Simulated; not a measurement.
# FH₄O₂Si₂ radical: single points with varied inputs, part 2 of 2

Gaussian basis; the settings change from run to run. Earlier steps stand in the parts before.

### 9 r2SCAN/x2c-TZVPPall

This run has a point charge of 1.00 e beside it, rVV10 dispersion.

The input, in.yaml:

```yaml
crystal:
  periodic: [false, false, false]
  atoms:
    - {symbol: O, position_ang: [-0.218294, 1.740091, -0.502814]}
    - {symbol: Si, position_ang: [0.000473, 0.119840, -0.520118]}
    - {symbol: O, position_ang: [1.568529, -0.139649, -0.855568]}
    - {symbol: F, position_ang: [-0.929604, -0.491636, -1.668590]}
    - {symbol: Si, position_ang: [-0.627891, -0.923519, 1.452519]}
    - {symbol: H, position_ang: [-1.115964, 2.075995, -0.512982]}
    - {symbol: H, position_ang: [2.011631, 0.477586, -1.442545]}
    - {symbol: H, position_ang: [-0.743465, -2.403009, 1.382145]}
    - {symbol: H, position_ang: [0.143084, -0.502000, 2.650954]}
basis:
  gaussian: {orbitals: x2c-TZVPPall, point_charges: [{charge: 1.00, position_ang: [5.095, 0.473, 0.514]}]}
magnetization: {spin_polarized: true, initial_magnetization: 1}
hamiltonian: {xc: {name: r2SCAN}, dispersion: rvv10}
output: {forces: true}
```

The run is started by

```bash
$ dft run in.yaml --threads 2 --pin off --events-out ev --progress --plain --max-ram 20480MiB --backend cpu
```

The program printed:

```text
Functional definition: r2SCAN+rVV10
  name "r2SCAN+rVV10"
  cite "Furness, Kaplan, Ning, Perdew & Sun, J. Phys. Chem. Lett. 11, 8208 (2020) doi:10.1021/acs.jpclett.0c02405"
  cite "Furness, Kaplan, Ning, Perdew & Sun, J. Phys. Chem. Lett. 11, 9248 (2020) doi:10.1021/acs.jpclett.0c03077"
  cite "Vydrov & Van Voorhis, J. Chem. Phys. 133, 244103 (2010) doi:10.1063/1.3521275"
  cite "Sabatini, Gorni & de Gironcoli, Phys. Rev. B 87, 041108(R) (2013) doi:10.1103/PhysRevB.87.041108"
  cite "Ning et al., Phys. Rev. B 106, 075422 (2022) doi:10.1103/PhysRevB.106.075422"
  parent "r2scan"
  parameter k0 = 0.174
  parameter k1 = 0.065
  parameter a1 = 4.9479
  exchange = r2scan_x(k0 = k0, k1 = k1, a1 = a1)
  correlation = r2scan_c + rvv10(11.95, 0.0093)
1298 factors; their error is unknown
mean field evaluation 1: about -22659.1863 eV, gradient 5.9e1 eV
mean field evaluation 2: about -22610.5851 eV, gradient 1.2e2 eV
mean field evaluation 4: about -22669.8348 eV, gradient 8.5e0 eV
mean field evaluation 8: about -22670.0423 eV, gradient 2.3e-1 eV
mean field evaluation 16: about -22670.0153 eV, gradient 9.7e-4 eV
mean field -22670.01528262 eV, -833.1076953481 hartree, gradient 4.9e-5 eV, S^2 0.757513; 0 other end points of the search recorded, 0 dependent functions left out
the calculation of the forces begins
reference -22670.01529677 eV, -833.1076958681 hartree; 29, 28 occupied and 204, 205 virtual orbitals, 1298 factors
Total energy: -22670.01529677 eV, -833.1076958681 hartree
Relativity: scalar
Atom 0 at    -0.218294     1.740091    -0.502814 Å, force     0.320810    -0.112011     0.006165 eV/Å
Atom 1 at     0.000473     0.119840    -0.520118 Å, force    -1.133320     0.009728     0.109387 eV/Å
Atom 2 at     1.568529    -0.139649    -0.855568 Å, force     1.021972     0.040625     0.077266 eV/Å
Atom 3 at    -0.929604    -0.491636    -1.668590 Å, force     0.250194     0.034722     0.111572 eV/Å
Atom 4 at    -0.627891    -0.923519     1.452519 Å, force     0.033895    -0.088251    -0.029294 eV/Å
Atom 5 at    -1.115964     2.075995    -0.512982 Å, force    -0.080899     0.050513    -0.016046 eV/Å
Atom 6 at     2.011631     0.477586    -1.442545 Å, force    -0.305694     0.051173    -0.274534 eV/Å
Atom 7 at    -0.743465    -2.403009     1.382145 Å, force    -0.003113     0.061807     0.000938 eV/Å
Atom 8 at     0.143084    -0.502000     2.650954 Å, force     0.007504     0.020864    -0.010650 eV/Å
Dipole moment:    -0.363329     0.252170     0.036309 e Å
```

Run time: 17 s. Hardware: 2 threads, shared host.

Largest force 1.139 eV/Å, dipole 2.13 D, ⟨S²⟩ 0.758.

### 10 PBE0-DH/cc-pVTZ

Set apart from the defaults: finite nuclei.

in.yaml: that of step 9 with these lines changed.

```diff
@@ -13,5 +13,5 @@
 basis:
-  gaussian: {orbitals: x2c-TZVPPall, point_charges: [{charge: 1.00, position_ang: [5.095, 0.473, 0.514]}]}
+  gaussian: {orbitals: cc-pVTZ, nuclear_model: gaussian}
 magnetization: {spin_polarized: true, initial_magnetization: 1}
-hamiltonian: {xc: {name: r2SCAN}, dispersion: rvv10}
+hamiltonian: {xc: {name: PBE0-DH}}
 output: {forces: true}
```

The command is unchanged.

The program printed:

```text
Functional definition: PBE0-DH
  name "PBE0-DH"
  cite "Brémond & Adamo, J. Chem. Phys. 135, 024106 (2011) doi:10.1063/1.3604569"
  cite "Perdew, Burke & Ernzerhof, Phys. Rev. Lett. 77, 3865 (1996) doi:10.1103/PhysRevLett.77.3865"
  parameter a = 1/2
  parameter c = 1/8
  exchange = (1 - a)*pbe_x + a*exact_x
  correlation = (1 - c)*pbe_c + c*(mp2_os + mp2_ss)
1272 factors; integrals over basis functions are off by at most 1.3e-3 eV
mean field evaluation 1: about -22612.7799 eV, gradient 4.5e1 eV
mean field evaluation 2: about -22612.9318 eV, gradient 4.5e1 eV
mean field evaluation 4: about -22619.2805 eV, gradient 2.2e0 eV
mean field evaluation 8: about -22619.3178 eV, gradient 1.1e-1 eV
mean field evaluation 16: about -22619.3179 eV, gradient 2.0e-4 eV
mean field -22619.31793761 eV, -831.2446022830 hartree, gradient 5.4e-6 eV, S^2 0.755823; 0 other end points of the search recorded, 0 dependent functions left out
13 core orbitals not correlated: weight in the atoms' cores, before any rotation towards them, 1.000 or more for the frozen orbitals, at most 0.000 for the correlated occupied ones
reference -22619.31795770 eV, -831.2446030209 hartree; 16, 15 occupied and 185, 186 virtual orbitals, 1272 factors
second order -31.22216765 eV of doubles, -0.00000000 eV of singles
the calculation of the forces begins
Total energy: -22623.22072865 eV, -831.3880272082 hartree
Atom 0 at    -0.218294     1.740091    -0.502814 Å, force    -0.272358     0.100070    -0.016880 eV/Å
Atom 1 at     0.000473     0.119840    -0.520118 Å, force    -0.008948     0.025587     0.025597 eV/Å
Atom 2 at     1.568529    -0.139649    -0.855568 Å, force     0.162953     0.182094    -0.185582 eV/Å
Atom 3 at    -0.929604    -0.491636    -1.668590 Å, force     0.004425     0.007380    -0.012006 eV/Å
Atom 4 at    -0.627891    -0.923519     1.452519 Å, force     0.019940    -0.040361     0.042238 eV/Å
Atom 5 at    -1.115964     2.075995    -0.512982 Å, force     0.284170    -0.123143     0.005293 eV/Å
Atom 6 at     2.011631     0.477586    -1.442545 Å, force    -0.168797    -0.191991     0.185303 eV/Å
Atom 7 at    -0.743465    -2.403009     1.382145 Å, force     0.008013     0.059530     0.003590 eV/Å
Atom 8 at     0.143084    -0.502000     2.650954 Å, force    -0.029397    -0.019167    -0.047552 eV/Å
Dipole moment:    -0.081375     0.295125     0.023297 e Å
```

Wall time 40 s (2 threads, shared host); peak memory 1.1 GiB.

Largest force 0.316 eV/Å, dipole 1.47 D, ⟨S²⟩ 0.756.

### 11 The runs in one table

| level | charge | multiplicity | geometry | functions | energy (eV) | time |
| --- | --- | --- | --- | --- | --- | --- |
| wPBEh/ANO-RCC-VTZP | 0 | 2 | relaxed | 214 | -22665.071 | 32 s |
| rPW86-PBE/aug-cc-pVTZ | 0 | 2 | relaxed | 330 | -22666.181 | 53 s |
| wPBEh/6-31G | 1 | 1 | relaxed, point charge | 61 | -22605.300 | 2 s |
| B97/def2-SVP | 0 | 2 | relaxed | 98 | -22619.102 | 13 s |
| r2SCAN50/cc-pVTZ | 0 | 2 | relaxed | 214 | -22631.472 | 22 s |
| PBE0-DH/aug-cc-pVTZ | 0 | 2 | shaken | 330 | -22623.209 | 5.3 min |
| r2SCAN0/aug-cc-pVDZ | 0 | 4 | shaken | 159 | -22623.006 | 42 s |
| r2SCAN/x2c-TZVPPall | 0 | 2 | relaxed, point charge | 233 | -22670.015 | 17 s |
| PBE0-DH/cc-pVTZ | 0 | 2 | relaxed | 214 | -22623.221 | 40 s |

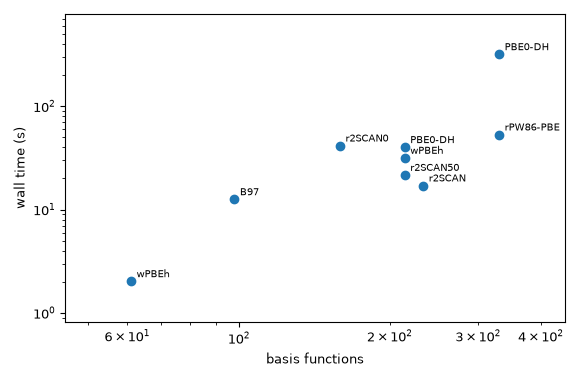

Wall time against the number of basis functions (shared host).

### 12 Outcome

What follows sums up all 2 parts.

```
                                         quantity                         value
                                             runs                             9
                                         quickest              wPBEh/6-31G, 2 s
                                          slowest  PBE0-DH/aug-cc-pVTZ, 5.3 min
spread of total energies, same state and geometry                       47.1 eV
                  dipole, same state and geometry                1.36 to 1.63 D
```

**Reading.** PBE0-DH/aug-cc-pVTZ took 157 times as long as wPBEh/6-31G. The jobs differ in tasks and options as well as level. The totals spread over 47 eV; they can't be compared across methods or bases. Some of these runs are scalar-relativistic and others not, which shifts the totals of all-electron atoms past neon by eV; core potentials, where a basis has them, take the core out of the total altogether. At the PBE0-D4/def2-TZVP geometry and in the same state, runs without warnings or point charges leave forces up to 1.24 eV/Å (B97/def2-SVP), against 4.6 eV/Å where the atoms were moved. At that geometry and state the dipole changes by 20 % between the lowest and highest value.
